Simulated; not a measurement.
# The substitutional impurity Ba_Sr in SrAl2S4 (Cccm) at charge −1, part 2 of 3

How does the lattice of SrAl2S4 (Cccm) respond to Ba_Sr at charge −1, and which states lie at the filling edge? The model is a cell of 56 host atoms with 1 Sr taken out and 1 Ba put in.

Plane-wave PAW DFT, PBEsol and LDA; relaxation and single points of a defect supercell at fixed charge in a uniform background.

So far: The starting structure; Geometry, PBEsol.

## (2) Geometry, PBEsol (continued)

Level of this step: plane-wave PAW DFT, PBEsol; relaxation of all atoms of a defect supercell at fixed charge in a uniform background.

Relaxation path:

```csv
step,energy less that of the first step (eV),largest force component (eV/Å)
1,0.0000,1.3582
2,-0.8967,0.7077
3,-1.1898,0.0878
4,-1.2047,0.0398
5,-1.2059,0.0036
```

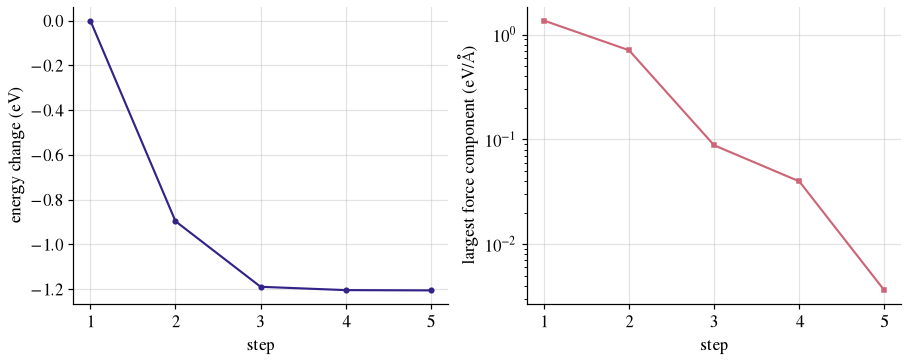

Energy and largest force along the relaxation.

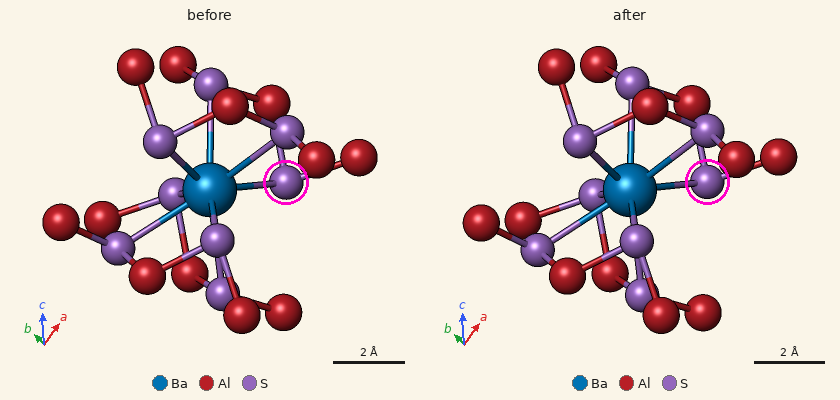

Before and after: the atoms that start within 5 Å of the centre. S38, which moves most, is ringed if it is among them.

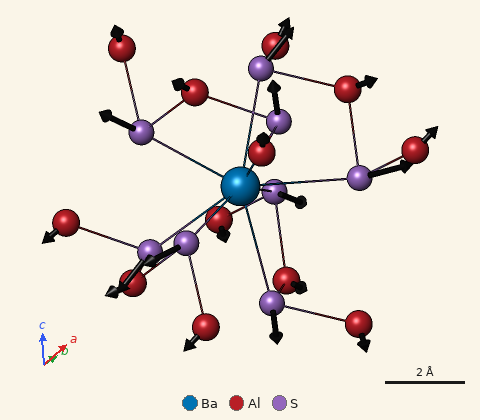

Displacements in the relaxation from the typed sites near the centre, exaggerated, the mean shift taken out; the longest in the cell stands for 0.08 Å.

The atoms that moved most (Å, from the sites as typed, ahead of the random displacement, the mean shift of all atoms taken out):

```csv
atom,dx,dy,dz,length
S38,-0.012,0.027,0.080,0.085
S31,0.012,0.027,-0.080,0.085
S35,0.011,-0.027,0.079,0.084
S27,-0.012,-0.027,-0.079,0.084
S45,0.001,0.063,-0.035,0.072
S44,0.001,-0.063,0.034,0.072
S43,0.000,0.062,0.035,0.071
S47,0.000,-0.061,-0.035,0.070
```

The largest force component ends at 0.0036 eV/Å, within the tolerance of 0.02 eV/Å. The energy fell by 1.21 eV, counted from the randomly displaced start.

Neighbours of Ba3 at the end:

```csv
atom,distance (Å)
S27,3.155
S35,3.155
S38,3.155
S31,3.156
S47,3.174
S43,3.174
S44,3.174
S45,3.174
```

## (3) Single point on the relaxed structure

This run also reports how far each state near the gap is spread, and the spin density at the nuclei.

Input file qm1_M1.point/input.yaml:

```yaml
crystal:
  checkpoint: "../qm1_M1.relax.run"
  host: checkpoint
total_charge: -1
basis:
  ecutwfc: 420
  xc_grid: 2
hamiltonian:
  xc: pbesol
kpoints:
  mp_grid: { grid: [1, 1, 1] }
magnetization:
  spin_polarized: true
  initial_magnetization: 1
  spin_locking: { lock_magnetization: hard }
scf:
  occupations: { method: fixed }
  max_iter: 60
output:
  forces: true
  eigenvalues: true
  charged_corrections:
    epsilon: [5.15, 4.65, 4.64]
    static_epsilon: [9.32, 8.46, 7.92]
    defect_position: [0.875, 0.375, 0.125]
  eigenstates: { localisation: true }
  populations: true
  efg: {}
  band_densities: [{ bands: [v1, v1] }, { bands: [c1, c1] }]
  write_density: true
  write_potential: true
  volumetric_format: npy
checkpoint:
  read: "../qm1_M1.relax.run"
  write: "../qm1_M1.point.run"
  compress: false
  write_wavefunctions: false
  write_every: 100000
```

Run with:

```
$ dft run input.yaml --threads 4 --pin off --max-ram 6594MiB --backend cpu --events-out ev --progress --plain --runs-dir out
```

Numbers of over 12 decimals in the logs are rounded to 6 here.

Log:

```text
[...]
crystal.checkpoint: the structure is that of <dir>, a `relax` run, at its step 5: its result, under pbesol at a charge of -1 e; 56 atoms read, 0 with a starting moment; crystal.structure_sha256 for this input is
Sr, Ba: output.efg is read without spin–orbit coupling, which moves field gradients at and beside such atoms by some per cent and up to a factor of two; PAW files take it under magnetization.noncollinear and magnetization.spin_orbit
[...]
Crystal: 56 atoms, lattice volume = 1277.713 Å³
Basis set: ecut = 420 eV, 24919 PW (Γ), exchange–correlation on 200×162×160 points (8 copies of the dense FFT grid, shifted against one another)
Bands: 217, of which v1, the nominal top of the filled ones, is band 161 counted from 1 (160 counted from 0)
Symmetry: 1 space group operations
[...]
k-points: 1
[...]
Stability of the state it starts from, as read at its close in the collinear treatment: not read negative (Ritz values of 1 − χ₀K, real part plus size of imaginary part, from 0.89 to 1.2, by its mixing steps under no symmetry); [...]
Starting moments: Σ|m| = 1 μB on 56 of 56 sites; this step starts from the density that it was given
[...]
SCF iter   1: F=—  HF=-67091.827423 eV  |F-HF|=—  |Δ(HF+E_count)|=         —  Δρ=4.52e-7 (↑4.52e-7 ↓2.63e-7)  dr2=3.11e-8  dr2_m=2.30e-10  M=1.000 μB ∫|m|=1.143 μB  β_m=0.30  ethr=3.05e-11  ⟨swp⟩=4.5  Hψ=1041  notcnv=0
[...]
SCF iter   2: F=-67091.827423 eV  HF=-67091.827423 eV  |F-HF|=2.53e-9  |Δ(HF+E_count)|=   1.83e-9  Δρ=3.72e-7 (↑3.72e-7 ↓2.01e-7)  dr2=1.87e-8  dr2_m=1.60e-10  M=1.000 μB ∫|m|=1.143 μB  ethr=9.69e-12  ⟨swp⟩=7.5  Hψ=2077  notcnv=0
SCF 1 converged in 2 iterations: F = -67091.827423 eV  dr2 = 1.87e-8
[...]
SCF converged after 2 iterations
[...]
Magnetization: 1.0000 μB (161.0000 up, 160.0000 down)
Absolute magnetization: 1.1459 μB (∫|ρ↑−ρ↓|, with the PAW one-centre terms)
[...]
Per-site moments (μB) at R_I (Å): [(0.019549, 1.266239), (0.024955, 1.265750), (0.030537, 1.301360), [... 53 left out ...]
Free energy (F): -67091.827423 eV
[...]
Internal energy: -67091.827423 eV  (E = F + TS)
E sigma→0 (E₀):  -67091.827423 eV
Fermi energy:    8.143235 (↑ 8.143235, ↓ 4.462953) eV
[...]
--- Forces (eV/Å), atoms counted from 1 ---
  atom   1  Sr     0.00021018     0.00029705    -0.00130571
  atom   2  Sr    -0.00020375    -0.00037619     0.00244649
  atom   3  Ba     0.00052657     0.00074422    -0.00083894
  [... 17 atoms left out ...]
  atom  21  Al     0.00034303    -0.00119942     0.00320323
  [... 5 atoms left out ...]
  atom  27  S      0.00037713    -0.00059954    -0.00106558
  [... 3 atoms left out ...]
  atom  31  S     -0.00171414    -0.00000768     0.00118607
  [... 3 atoms left out ...]
  atom  35  S      0.00022591    -0.00010505     0.00063035
  [... 2 atoms left out ...]
  atom  38  S      0.00067689     0.00155881    -0.00065273
  [... 4 atoms left out ...]
  atom  43  S     -0.00050206     0.00052196    -0.00062461
  atom  44  S      0.00039953    -0.00144222     0.00039173
  atom  45  S     -0.00137659    -0.00027997    -0.00019003
  [... 1 atom left out ...]
  atom  47  S      0.00034566    -0.00352542     0.00067416
  [... 9 atoms left out ...]
  max |Σ_I F_I| component: 2.24e-6 eV/Å
--- PAW observables at the nuclei: V_zz in 10²¹ V/m², potentials from the cell's mean, atoms counted from 1 ---
  [... 4 lines on atoms farther from the defect left out ...]
  atom   3  Ba V_zz =    +6.131785   η = 0.2055   by run symmetry: allowed
            electrostatic potential = -9620.256328 V   contact ρ = 2062634.649887 e/Å³   contact ρ_s (e/Å³): all electrons -0.059134, valence -0.058539
  [... 34 lines on atoms farther from the defect left out ...]
  atom  21  Al V_zz =    -1.257584   η = 0.4119   by run symmetry: allowed
[...]
atom  27  S  V_zz =    -5.594128   η = 0.5760   by run symmetry: allowed
[...]
atom  31  S  V_zz =    -5.594843   η = 0.5782   by run symmetry: allowed
[...]
atom  35  S  V_zz =    -5.595375   η = 0.5790   by run symmetry: allowed
[...]
atom  38  S  V_zz =    -5.595656   η = 0.5771   by run symmetry: allowed
[...]
atom  43  S  V_zz =    -5.575718   η = 0.5252   by run symmetry: allowed
[...]
atom  44  S  V_zz =    -5.573258   η = 0.5243   by run symmetry: allowed
[...]
atom  45  S  V_zz =    -5.576511   η = 0.5229   by run symmetry: allowed
[...]
atom  47  S  V_zz =    -5.572950   η = 0.5258   by run symmetry: allowed
[...]
F Makov-Payne    = n/a  (the rows are of the electrons' constant alone; dft place-levels tells what screens the charge)
[...]
--- Band table (eV) ---
[...]
--- Löwdin populations: 56 sites ---
  site symbol       q [e]    m [muB]
     0     Sr      8.3317     0.0219
     1     Sr      8.3423     0.0319
     2     Ba      8.2988     0.0454
  [... 17 atoms left out ...]
    20     Al      2.4629     0.0061
  [... 5 atoms left out ...]
    26      S      6.5748    -0.0021
  [... 3 atoms left out ...]
    30      S      6.5747    -0.0021
  [... 3 atoms left out ...]
    34      S      6.5748    -0.0021
  [... 2 atoms left out ...]
    37      S      6.5748    -0.0021
  [... 4 atoms left out ...]
    42      S      6.5712    -0.0017
    43      S      6.5712    -0.0017
    44      S      6.5711    -0.0017
  [... 1 atom left out ...]
    46      S      6.5711    -0.0017
  [... 9 atoms left out ...]
  spilling = 0.014769 (of n_electrons = 321.000000)
--- Band densities, each state counted as filled ---
  window                                       electrons  max residual (eV)  cut levels
  bands: [v1, v1]                    1.000000 + 1.000000             1.6e-5           0
  bands: [c1, c1]                    1.000000 + 1.000000             1.6e-4           0
```

It took 16 s on 4 threads of Arm Neoverse V2, shared host; peak memory 2 GiB.

From eigenstates.tsv, first k-point; energies on the run's zero. The participation number counts the atoms that a state is spread over, of 56; bands count from 0.

```csv
spin,band,energy (eV),occupation,participation,largest share on,share
down,154,4.219,1.00,41.8,S51,0.03
down,155,4.350,1.00,37.6,S41,0.03
down,156,4.394,1.00,37.5,S52,0.03
down,157,4.434,1.00,37.3,S51,0.03
down,158,4.441,1.00,37.5,S25,0.03
down,159,4.463,1.00,37.2,S36,0.03
down,160,8.294,0.00,40.8,Sr6,0.05
down,161,8.423,0.00,48.1,Sr5,0.04
down,162,8.437,0.00,49.9,Ba3,0.04
down,163,8.685,0.00,45.9,Sr7,0.03
down,164,8.694,0.00,45.8,Sr2,0.03
up,155,4.343,1.00,37.6,S41,0.03
up,156,4.392,1.00,37.4,S54,0.03
up,157,4.431,1.00,37.3,S51,0.03
up,158,4.437,1.00,37.5,S25,0.03
up,159,4.458,1.00,37.2,S36,0.03
up,160,8.143,1.00,37.7,Ba3,0.07
up,161,8.332,0.00,45.2,Ba3,0.05
up,162,8.348,0.00,48.6,Sr5,0.04
up,163,8.671,0.00,45.7,Sr7,0.03
up,164,8.678,0.00,45.5,Sr2,0.03
up,165,8.810,0.00,44.3,Sr1,0.04
```

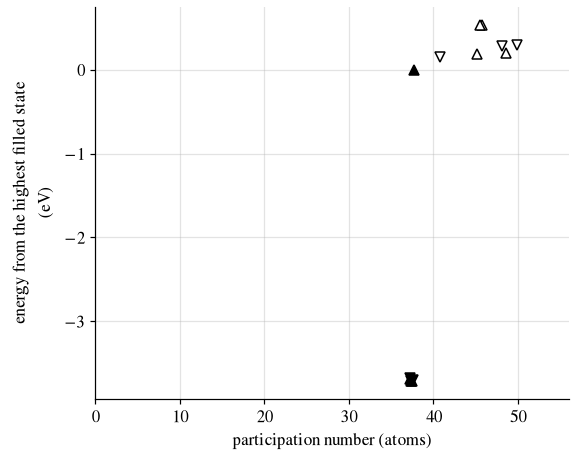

States next to the filling edge at the first k-point: energy against spread. Filled marks are occupied, open marks empty; triangles up and down are the spins.

Under PBEsol at the zone centre alone, the highest filled state is spin up, spread over 38 of 56 atoms, and the lowest empty one, 0.15 eV above it, is spin down, spread over 41 of 56 atoms.

Löwdin populations of the atoms near the centre, and their excess over far atoms of the same element, which can also hold differences between inequivalent host sites (the log counts sites from 0):

```csv
atom,distance from the centre (Å),electrons,excess
Ba3,0.01,8.299,-
S38,3.15,6.575,0.004
S31,3.15,6.575,0.004
S35,3.16,6.575,0.004
S27,3.16,6.575,0.004
S43,3.17,6.571,0.001
S45,3.17,6.571,0.001
S44,3.18,6.571,0.001
```

The atoms' spheres hold 0.17 of the 1 μB, none over 0.04 μB.

Isotropic hyperfine couplings from the contact spin densities (Fermi contact term with core polarisation, no dipolar part), the largest:

```csv
atom,isotope,distance from the centre (Å),contact spin density (e/Å³),A (MHz)
Ba3,137Ba,0.01,-0.0591,-4.4
Al24,27Al,7.00,0.0165,2.9
Al17,27Al,7.01,0.0165,2.9
Al14,27Al,7.00,0.0165,2.8
Al10,27Al,7.00,0.0162,2.8
Sr8,87Sr,7.92,-0.0634,1.8
Sr5,87Sr,7.92,-0.0608,1.8
Sr6,87Sr,5.24,-0.0587,1.7
Sr7,87Sr,5.24,-0.0586,1.7
S52,33S,6.73,0.0286,1.5
```

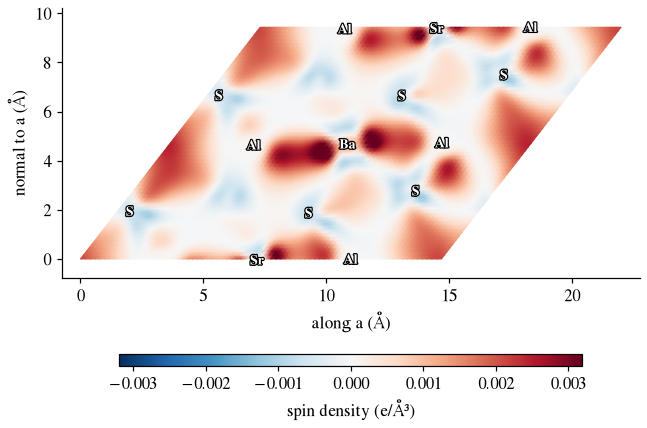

Spin density in the ac plane at fractional y = 0.375, through the centre, with atoms of Ba and Sr and Al and S within 0.45 Å of it.

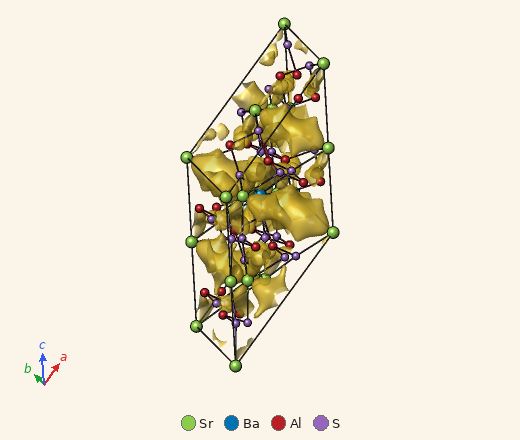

Surface of spin density = 0.0018 e/Å³, which holds about 50 % of the integral of its size. Bonds to atoms that aren't drawn are left out.

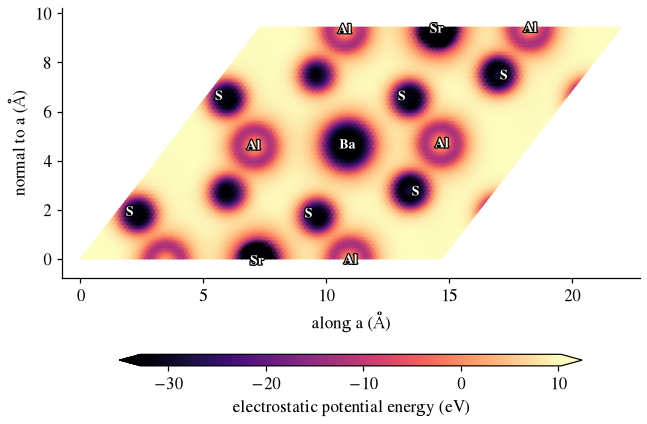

Electrostatic potential energy in the ac plane at fractional y = 0.375, through the centre, with atoms of Ba and Sr and Al and S within 0.45 Å of it. With pseudopotentials it is smooth inside the atoms' cores, unlike the true potential.

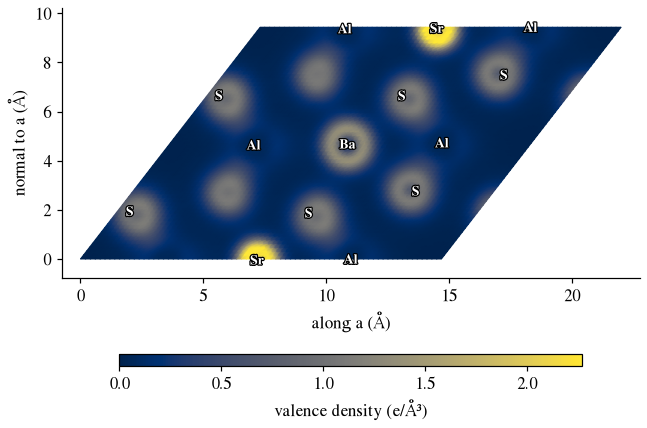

Valence density in the ac plane at fractional y = 0.375, through the centre, with atoms of Ba and Sr and Al and S within 0.45 Å of it. It is the smooth field of the valence electrons, not physical close to the nuclei.

## (4) Single point, LDA

LDA on the same structure is run to see how far the result rests on the functional, though not on the errors that semilocal functionals share.

Input file qm1_M1.lda/input.yaml:

```yaml
crystal:
  checkpoint: "../qm1_M1.relax.run"
  host: checkpoint
total_charge: -1
basis:
  ecutwfc: 420
  xc_grid: 2
hamiltonian:
  xc: lda
kpoints:
  mp_grid: { grid: [1, 1, 1] }
magnetization:
  spin_polarized: true
  initial_magnetization: 1
  spin_locking: { lock_magnetization: hard }
scf:
  occupations: { method: fermi_dirac, width: 0.01 }
  max_iter: 60
output:
  forces: true
  eigenvalues: true
  charged_corrections:
    epsilon: [5.15, 4.65, 4.64]
    static_epsilon: [9.32, 8.46, 7.92]
    defect_position: [0.875, 0.375, 0.125]
checkpoint:
  write: "../qm1_M1.lda.run"
  compress: false
  write_wavefunctions: false
  write_every: 100000
```

Log:

```text
[...]
Crystal: 56 atoms, lattice volume = 1277.713 Å³
Basis set: ecut = 420 eV, 24919 PW (Γ), exchange–correlation on 200×162×160 points (8 copies of the dense FFT grid, shifted against one another)
Bands: 217, of which v1, the nominal top of the filled ones, is band 161 counted from 1 (160 counted from 0)
Symmetry: 1 space group operations
[...]
k-points: 1
[...]
Starting moments: Σ|m| = 1 μB on 56 of 56 sites
[...]
SCF iter   1: F=—  HF=-66009.180169 eV  |F-HF|=—  |Δ(HF+E_count)|=         —  Δρ=1.80e-2 (↑1.80e-2 ↓1.80e-2)  dr2=3.09e1  dr2_m=1.73e-2  M=1.000 μB ∫|m|=1.004 μB  β_m=0.30  ethr=3.10e-3  ⟨swp⟩=10.0  Hψ=2552  notcnv=0  defer=34
[...]
--- Forces (eV/Å), atoms counted from 1 ---
  atom   1  Sr     0.00026926     0.00027047    -0.00244259
  atom   2  Sr    -0.00021350    -0.00036242     0.00237075
  atom   3  Ba     0.00057702     0.00069651    -0.00081853
  [... 17 atoms left out ...]
  atom  21  Al    -0.00281525    -0.00635673     0.00796363
  [... 5 atoms left out ...]
  atom  27  S      0.03297986    -0.14157645    -0.00562097
  [... 3 atoms left out ...]
  atom  31  S     -0.03432372     0.14099390    -0.00342374
  [... 3 atoms left out ...]
  atom  35  S     -0.03236258    -0.14103655     0.00520920
  [... 2 atoms left out ...]
  atom  38  S      0.03330411     0.14248203     0.00392828
  [... 4 atoms left out ...]
  atom  43  S      0.00868930     0.00600026     0.13710242
  atom  44  S     -0.00887660    -0.00681945     0.13813482
  atom  45  S     -0.01063388     0.00503570    -0.13793476
  [... 1 atom left out ...]
  atom  47  S      0.00952649    -0.00897005    -0.13705923
  [... 9 atoms left out ...]
  max |Σ_I F_I| component: 2.34e-6 eV/Å
[...]
--- Band table (eV) ---
[...]
[key lines of the parts left out:]
SCF converged after 11 iterations
Magnetization: 1.0000 μB (161.0000 up, 160.0000 down)
Free energy (F): -65996.706296 eV
Fermi energy:    7.984985 (↑ 8.016851, ↓ 6.174796) eV
```

Wall time 20 s (4 threads); peak memory 1.9 GiB.

Reading the cycles: dr2 is the Hartree energy of the density residual (eV), the measure of convergence; HF is the Harris–Foulkes estimate of the energy, which meets the free energy F at convergence.

Under LDA at the zone centre alone the largest force component on this structure is 0.14 eV/Å, so it isn't at rest in these settings. Filled and empty levels lie 0.08 eV apart, against 0.15 eV under PBEsol at the same k-points.

The atoms' spheres hold 0.20 of the 1 μB, none over 0.03 μB.

(Continued in part 3 of 3.)

[Logs are printed without paths, hosts, clocks, repeated set-up lines and the standing remarks that a program may print on its own settings, such as how far it seeks lower states.]

[Hosts, paths, dates, database ids (printed as entryN), source tags and the programs' standing remarks are cut or masked in the printed files.]

[A defect's name tells the site on which it was built; relaxed atoms can leave that site.]

[For some hosts the program warned that the k-mesh of the response run may be too coarse for force constants and the static dielectric constant; such warnings are not shown here.]
